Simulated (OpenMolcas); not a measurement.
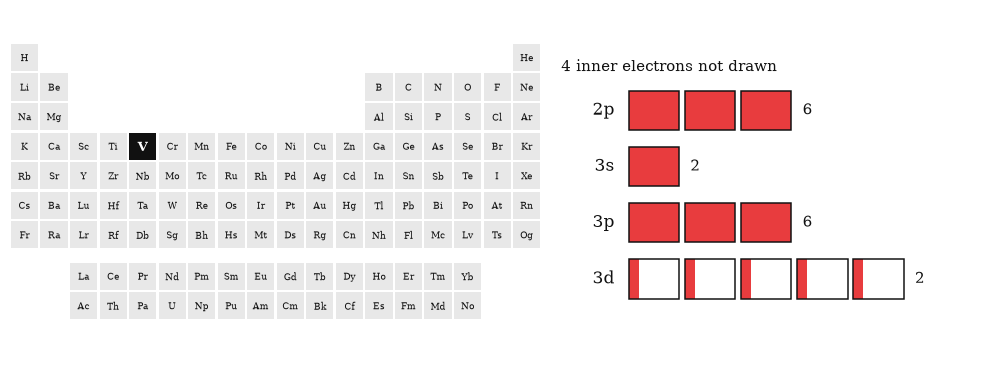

**Figure 1.** Left, the place of vanadium in the periodic table; right, the outer shells of the leading configuration of the lowest level: a box for each of the 2l + 1 orbitals, shaded by the share of the shell that is filled, with the electron count at the right.

## V³⁺: multiconfigurational calculation

- system: V³⁺, among 6 point charges of −1 e at 1.95 Å, trigonal antiprism (D3d), axial distortion 0.94, whose field is part of the energies.
- method: state-averaged CASSCF, active space 2 electrons in the shell 3d, basis ANO-RCC-VTZP, DKH2 scalar Hamiltonian, spin-orbit coupling by RASSI with atomic mean-field integrals (OpenMolcas)

Summary:

- outcome: converged
- energy of the lowest spin-free term: −951.27745 hartree
- energy of the lowest spin-orbit level: −951.27820 hartree
- largest spread among components of a term: 0.0 cm⁻¹
- hardware: 1 thread of Arm Neoverse V1, 24 GiB of memory available, shared host
- wall time: 5.3 s

Remarks:

Without dynamic correlation the splittings between terms come out too large, often by 20 to 50 %. To bear in mind: point charges lack covalency, field too small at true ligand charges.

Input file:
```
&GATEWAY
Coord
1

V 0.0 0.0 0.0
Basis=ANO-RCC-VTZP
Group=XYZ
NoMove
AngMom=0.0 0.0 0.0
AMFI
XField
3 Angstrom 0
0.000000 1.525057 1.215196 -1.000000
1.320738 -0.762529 1.215196 -1.000000
1.320738 0.762529 -1.215196 -1.000000
&SEWARD
&RASSCF
FileOrb=start.orb
Symmetry=1
Spin=3
nActEl=2 0 0
Inactive=3 6
Ras2=5 0
CIRoot=10 10 1
SDav=10
CIMx=300
Iter=120 100
PrWF=0.3
OrbListing=Nothing
MaxOrb=0
>>> COPY $Project.JobIph JOB001
&RASSCF
FileOrb=start.orb
Symmetry=1
Spin=1
nActEl=2 0 0
Inactive=3 6
Ras2=5 0
CIRoot=15 15 1
SDav=15
CIMx=300
Iter=120 100
PrWF=0.3
OrbListing=Nothing
MaxOrb=0
>>> COPY $Project.JobIph JOB002
&RASSI
NrOfJobIphs=2 10 15
1 2 3 4 5 6 7 8 9 10
1 2 3 4 5 6 7 8 9 10 11 12 13 14 15
IphNames
JOB001
JOB002
EJob
SpinOrbit
DIPRint=1.0
SOCoupling=1000.0
Subsets=2
Property=9
'ANGMOM' 1 'ANGMOM' 2 'ANGMOM' 3 'MLTPL  1' 1 'MLTPL  1' 2 'MLTPL  1' 3
'AMFI' 1 'AMFI' 2 'AMFI' 3
SOProperty=3
'ANGMOM' 1 'ANGMOM' 2 'ANGMOM' 3
```

The file start.orb holds starting orbitals from an earlier step. A driver script formed the levels outside the program, from RASSI's spin-orbit matrix and the active-space energies, averaged over the components of each term or state.

Launched with:
```bash
OMP_NUM_THREADS=1 MOLCAS_MEM=1689 MOLCAS_PROJECT=a pymolcas a.inp > a.log  # once for each step of the input, in one work folder
```

The program's output (extracts):
```
--- SEWARD ---
Basis set label: V.ANO-RCC...6S5P3D2F1G.

      Electronic valence basis set:
      ------------------
      Associated Effective Charge  23.000000 au
      Associated Actual Charge     23.000000 au
      Nuclear Model: Point charge

      Shell  nPrim  nBasis  Cartesian Spherical Contaminant
         s      21       6        X
         p      15       5        X
         d      10       3                 X
         f       6       2                 X
         g       4       1                 X
                  Relativistic Douglas-Kroll-Hess integrals:
                    - DKH order of Hamiltonian: 2
                    - DKH order of Properties : 0
                  Atomic mean-field integrals
--- RASSCF ---
Wave function specifications:
      -----------------------------

      Number of closed shell electrons          18
      Number of electrons in active shells       2
      Max number of holes in RAS1 space          0
      Max nr of electrons in RAS3 space          0
      Number of inactive orbitals                9
      Number of active orbitals                  5
      Number of secondary orbitals              45
      Spin quantum number                      1.0
      State symmetry                             1
Orbital specifications:
      -----------------------

      Symmetry species                           1   2
                                                ag  au
      Frozen orbitals                            0   0
      Inactive orbitals                          3   6
      Active orbitals                            5   0
      RAS1 orbitals                              0   0
      RAS2 orbitals                              5   0
      RAS3 orbitals                              0   0
      Secondary orbitals                        22  23
      Deleted orbitals                           0   0
      Number of basis functions                 30  29
      Number of CSFs                            10
      Number of root(s) required                10
      Iter CI   SX   CI       RASSCF       Energy    max ROT     max BLB   max BLB  Level Ln srch  Step   QN
          iter iter root      energy       change     param      element    value   shift minimum  type update
 Nr of preliminary CI iterations:   1
        1   1   10    0  -951.07708517    0.00E+00  -2.16E-01*   6  12 2 -3.32E-01*  0.31   0.00    SX    NO
        2   1   10    0  -951.23844890   -1.61E-01* -1.86E-02    3  11 1 -1.08E-01*  0.49   0.00    SX    NO
        3   1    9    0  -951.24555060   -7.10E-03* -8.76E-03    2  11 1 -1.21E-02*  0.46   0.00    SX    NO
        4   1    8    0  -951.24584689   -2.96E-04*  5.89E-04    3  11 1 -5.47E-03*  0.47   0.00    SX    NO
        5   1    7    0  -951.24586326   -1.64E-05* -5.01E-04    2  11 1 -4.97E-04*  0.47   1.06    QN   YES
        6   1    6    0  -951.24586445   -1.19E-06*  5.45E-05    6  15 2  7.95E-05   0.47   1.12    QN   YES
        7   1    5    0  -951.24586447   -1.83E-08*  1.26E-05    4   7 2 -1.44E-05   0.47   1.06    QN   YES
        8   1    4    0  -951.24586447   -3.20E-10  -4.71E-06    4   7 2 -2.89E-06   0.47   1.24    QN   YES
      Convergence after  8 iterations
        9   1    4    0  -951.24586447   -2.07E-11  -4.71E-06    5  14 2 -3.46E-07   0.47   1.24    QN   YES
      Natural orbitals and occupation numbers for root  1
      sym 1:   0.987027   0.987027  -0.000000   0.012973   0.012973
      Natural orbitals and occupation numbers for root  2
      sym 1:   0.025517   0.974483   0.974483  -0.000000   0.025517
      Natural orbitals and occupation numbers for root  3
      sym 1:   0.974483   0.025517   0.974483  -0.000000   0.025517
::    RASSCF root number  1 Total energy:   -951.27744781
::    RASSCF root number  2 Total energy:   -951.27714650
::    RASSCF root number  3 Total energy:   -951.27714650
::    RASSCF root number  4 Total energy:   -951.26708808
::    RASSCF root number  5 Total energy:   -951.26439645
::    RASSCF root number  6 Total energy:   -951.26439644
::    RASSCF root number  7 Total energy:   -951.25108989
::    RASSCF root number  8 Total energy:   -951.19886726
::    RASSCF root number  9 Total energy:   -951.19053287
::    RASSCF root number 10 Total energy:   -951.19053284
--- RASSCF ---
Wave function specifications:
      -----------------------------

      Number of closed shell electrons          18
      Number of electrons in active shells       2
      Max number of holes in RAS1 space          0
      Max nr of electrons in RAS3 space          0
      Number of inactive orbitals                9
      Number of active orbitals                  5
      Number of secondary orbitals              45
      Spin quantum number                      0.0
      State symmetry                             1
Orbital specifications:
      -----------------------

      Symmetry species                           1   2
                                                ag  au
      Frozen orbitals                            0   0
      Inactive orbitals                          3   6
      Active orbitals                            5   0
      RAS1 orbitals                              0   0
      RAS2 orbitals                              5   0
      RAS3 orbitals                              0   0
      Secondary orbitals                        22  23
      Deleted orbitals                           0   0
      Number of basis functions                 30  29
      Number of CSFs                            15
      Number of root(s) required                15
      Iter CI   SX   CI       RASSCF       Energy    max ROT     max BLB   max BLB  Level Ln srch  Step   QN
          iter iter root      energy       change     param      element    value   shift minimum  type update
 Nr of preliminary CI iterations:   1
        1   1    9    0  -951.17394826    0.00E+00  -1.10E-02    6  14 1 -5.36E-03*  0.47   0.00    SX    NO
        2   1    8    0  -951.17452602   -5.78E-04*  1.66E-03    4  10 2 -6.74E-03*  0.46   0.00    SX    NO
        3   1    7    0  -951.17456610   -4.01E-05*  6.91E-04    6  12 2 -6.98E-04*  0.46   0.00    SX    NO
        4   1    7    0  -951.17456938   -3.28E-06*  1.51E-04    6  12 2 -4.78E-04*  0.46   0.00    SX    NO
        5   1    6    0  -951.17456967   -2.91E-07*  8.17E-05    6  12 2 -8.96E-05   0.46   1.39    QN   YES
        6   1    5    0  -951.17456970   -3.02E-08*  8.59E-06    6  12 2 -9.39E-06   0.46   0.98    QN   YES
        7   1    4    0  -951.17456970   -2.12E-10   4.85E-06    4  10 2  2.78E-06   0.46   1.08    QN   YES
      Convergence after  7 iterations
        8   1    4    0  -951.17456970   -2.25E-11   4.85E-06    4  10 2  8.48E-07   0.46   1.08    QN   YES
      Natural orbitals and occupation numbers for root  1
      sym 1:   0.591112   0.085238   0.647300   0.085238   0.591112
      Natural orbitals and occupation numbers for root  2
      sym 1:   0.035872   0.824575   0.711720   0.326807   0.101025
      Natural orbitals and occupation numbers for root  3
      sym 1:   0.776377   0.775679   0.000001   0.224620   0.223323
::    RASSCF root number  1 Total energy:   -951.21312588
::    RASSCF root number  2 Total energy:   -951.21154539
::    RASSCF root number  3 Total energy:   -951.21154539
::    RASSCF root number  4 Total energy:   -951.20801891
::    RASSCF root number  5 Total energy:   -951.20801891
::    RASSCF root number  6 Total energy:   -951.18167265
::    RASSCF root number  7 Total energy:   -951.18167265
::    RASSCF root number  8 Total energy:   -951.17466009
::    RASSCF root number  9 Total energy:   -951.17159485
::    RASSCF root number 10 Total energy:   -951.16682887
::    RASSCF root number 11 Total energy:   -951.16652974
::    RASSCF root number 12 Total energy:   -951.16652972
::    RASSCF root number 13 Total energy:   -951.16290958
::    RASSCF root number 14 Total energy:   -951.16290958
::    RASSCF root number 15 Total energy:   -951.03098325
--- RASSI ---
SPIN-FREE ENERGIES:
  (Shifted by EMIN (a.u.) =       -951.2774478137)

 SF State       Relative EMIN(au)   Rel lowest level(eV)    D:o, cm**(-1)      L_eff

     1             0.0000000000        0.0000000000              0.0000         3.0
     2             0.0003013147        0.0081991902             66.1309         3.0
     3             0.0003013159        0.0081992237             66.1312         3.0
     4             0.0103597328        0.2819026902           2273.6985         3.0
     5             0.0130513651        0.3551457362           2864.4435         3.0
     6             0.0130513706        0.3551458871           2864.4448         3.0
     7             0.0263579188        0.7172355096           5784.8945         3.0
    11             0.0643219328        1.7502889565          14117.0325         2.1
    12             0.0659024202        1.7932962110          14463.9094         2.2
    13             0.0659024212        1.7932962374          14463.9096         2.2
    14             0.0694288998        1.8892566093          15237.8822         2.4
    15             0.0694289043        1.8892567318          15237.8832         2.4
     8             0.0785805490        2.1382856705          17246.4370         1.1
     9             0.0869149415        2.3650760450          19075.6248         1.0
    10             0.0869149703        2.3650768281          19075.6311         1.0
    16             0.0957751619        2.6061749239          21020.2184         3.8
    17             0.0957751646        2.6061749970          21020.2189         3.8
    18             0.1027877265        2.7969965279          22559.2984         4.0
    19             0.1058529635        2.8804058759          23232.0401         4.0
    20             0.1106189433        3.0100947920          24278.0518         4.0
    21             0.1109180714        3.0182344816          24343.7028         4.0
    22             0.1109180974        3.0182351892          24343.7085         4.0
    23             0.1145382320        3.1167440711          25138.2362         3.8
    24             0.1145382332        3.1167441036          25138.2365         3.8
    25             0.2464645662        6.7066425073          54092.7198         0.2
     Dipole printing threshold changed to   1.00000000E+00
Eigenvalues of complex Hamiltonian:
   -----------------------------------
  (Shifted by EMIN (a.u.) =       -951.2774478137)

 SO State       Relative EMIN(au)   Rel lowest level(eV)    D:o, cm**(-1)     J-value

     1            -0.0007557289        0.0000000000              0.0000         1.9
     2            -0.0007557274        0.0000000405              0.0003         1.9
     3            -0.0006172281        0.0037687982             30.3974         1.8
     4            -0.0005866783        0.0046001027             37.1023         2.4
     5            -0.0005866778        0.0046001139             37.1024         2.4
     6             0.0007595167        0.0412319340            332.5580         2.9
     7             0.0007595168        0.0412319374            332.5580         2.9
     8             0.0010068517        0.0479622621            386.8417         2.5
     9             0.0016309469        0.0649447574            523.8148         3.1
    10             0.0103836640        0.3031183236           2444.8142         1.9
    11             0.0103997797        0.3035568531           2448.3511         1.6
    12             0.0103997799        0.3035568590           2448.3512         1.6
    13             0.0126223553        0.3640362179           2936.1501         2.8
    14             0.0127872931        0.3685244041           2972.3498         3.0
    15             0.0130976389        0.3769693426           3040.4628         3.1
    16             0.0130976445        0.3769694938           3040.4640         3.1
    17             0.0134688119        0.3870694746           3121.9259         3.1
    18             0.0134688122        0.3870694818           3121.9259         3.1
    19             0.0264682129        0.7408011968           5974.9646         2.7
    20             0.0264682129        0.7408011950           5974.9646         2.7
    21             0.0264812187        0.7411551011           5977.8190         2.9
    22             0.0642745559        1.7695641990          14272.4978         2.0
    23             0.0658484765        1.8123927589          14617.9334         1.6
    24             0.0658484775        1.8123927874          14617.9337         1.6
    25             0.0693341883        1.9072438092          15382.9587         1.7
    26             0.0693341927        1.9072439277          15382.9597         1.7
    27             0.0785743281        2.1586808228          17410.9350         1.5
    28             0.0786236226        2.1600221934          17421.7539         1.3
    29             0.0786236228        2.1600221997          17421.7540         1.3
    30             0.0864405618        2.3727319446          19137.3738         1.0
    31             0.0865062570        2.3745196024          19151.7922         1.2
    32             0.0869758348        2.3872974655          19254.8526         1.4
    33             0.0869758634        2.3872982434          19254.8589         1.4
    34             0.0874716766        2.4007900086          19363.6773         1.0
    35             0.0874716766        2.4007900098          19363.6773         1.0
    36             0.0958044572        2.6275365201          21192.5112         1.8
    37             0.0958044598        2.6275365917          21192.5118         1.8
    38             0.1028001096        2.8178979190          22727.8795         3.2
    39             0.1058619648        2.9012152435          23399.8790         2.9
    40             0.1106292210        3.0309388951          24446.1708         3.7
    41             0.1109284084        3.0390801987          24511.8349         3.8
Weights of the five most important spin-orbit-free states for each spin-orbit state.

 SO State  Total energy (au)           Spin-free states, spin, and weights
 -------------------------------------------------------------------------------------------------------
    1        -0.000756       1 1.0  0.5236    2 1.0  0.3990    3 1.0  0.0606    4 1.0  0.0105    5 1.0  0.0045
    2        -0.000756       1 1.0  0.5236    3 1.0  0.3990    2 1.0  0.0606    4 1.0  0.0105    6 1.0  0.0045
    3        -0.000617       1 1.0  0.7469    2 1.0  0.1242    3 1.0  0.1242    6 1.0  0.0022    5 1.0  0.0022
    4        -0.000587       3 1.0  0.4833    2 1.0  0.4356    1 1.0  0.0747    6 1.0  0.0043    4 1.0  0.0017
    5        -0.000587       2 1.0  0.4833    3 1.0  0.4356    1 1.0  0.0747    5 1.0  0.0043    4 1.0  0.0017
    6         0.000760       2 1.0  0.6048    1 1.0  0.3894    5 1.0  0.0029    6 1.0  0.0022    4 1.0  0.0007
    7         0.000760       3 1.0  0.6048    1 1.0  0.3894    6 1.0  0.0029    5 1.0  0.0022    4 1.0  0.0007
    8         0.001007       3 1.0  0.4959    2 1.0  0.4959    4 1.0  0.0068    5 1.0  0.0006    6 1.0  0.0006
    9         0.001631       3 1.0  0.3752    2 1.0  0.3752    1 1.0  0.2496   20 0.0  0.0001   18 0.0  0.0000
   10         0.010384       4 1.0  0.9775    6 1.0  0.0083    5 1.0  0.0083    3 1.0  0.0030    2 1.0  0.0030
   11         0.010400       4 1.0  0.9708    5 1.0  0.0129    1 1.0  0.0096    7 1.0  0.0040    2 1.0  0.0023
   12         0.010400       4 1.0  0.9708    6 1.0  0.0129    1 1.0  0.0096    7 1.0  0.0040    3 1.0  0.0023
```

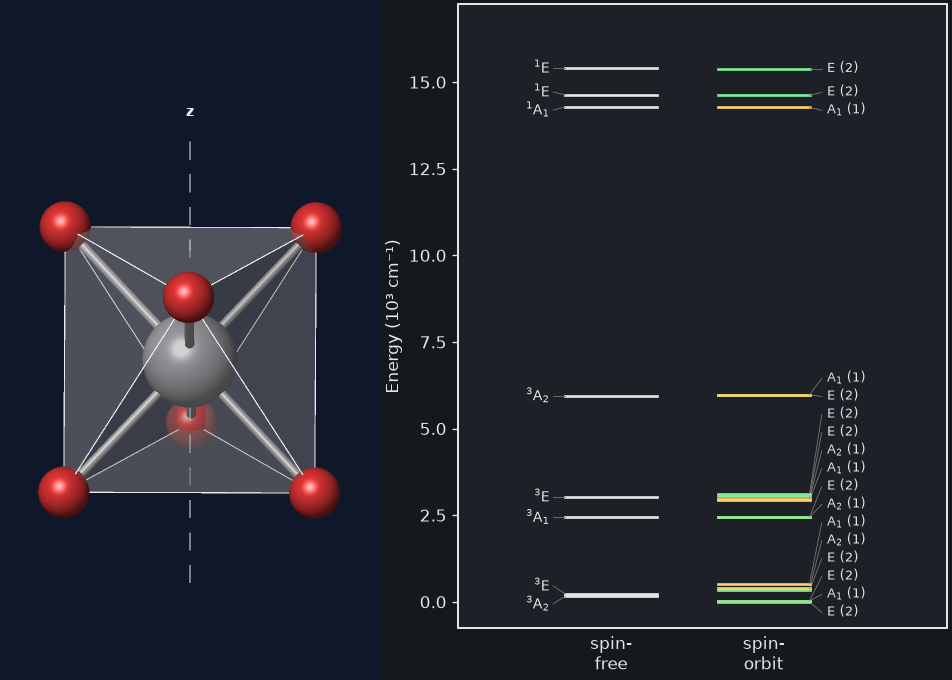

**Figure 2.** V³⁺ (3d²) among 6 point charges of −1 e at 1.95 Å, arranged as: trigonal antiprism (D3d), axial distortion 0.94, with its levels. Labels give the representation in O, Td, D4 or D3 as the site allows (double group for half-integer spin) where it could be assigned and, in brackets, the degeneracy; spin-free states, where drawn, share the zero of the spin-orbit levels. The ground level is E, doubly degenerate, 100 % from states of spin multiplicity 3. Its principal g values are 0.00, 0.00 and 0.41, easy-axis. The next level lies at 30 cm⁻¹ (A₁). The lowest spin-free state is ³A₂, from the free-ion F term; of the same spin there follow at 66 cm⁻¹ (³E), 2,270 cm⁻¹ (³A₁) and 2,860 cm⁻¹ (³E) above it.
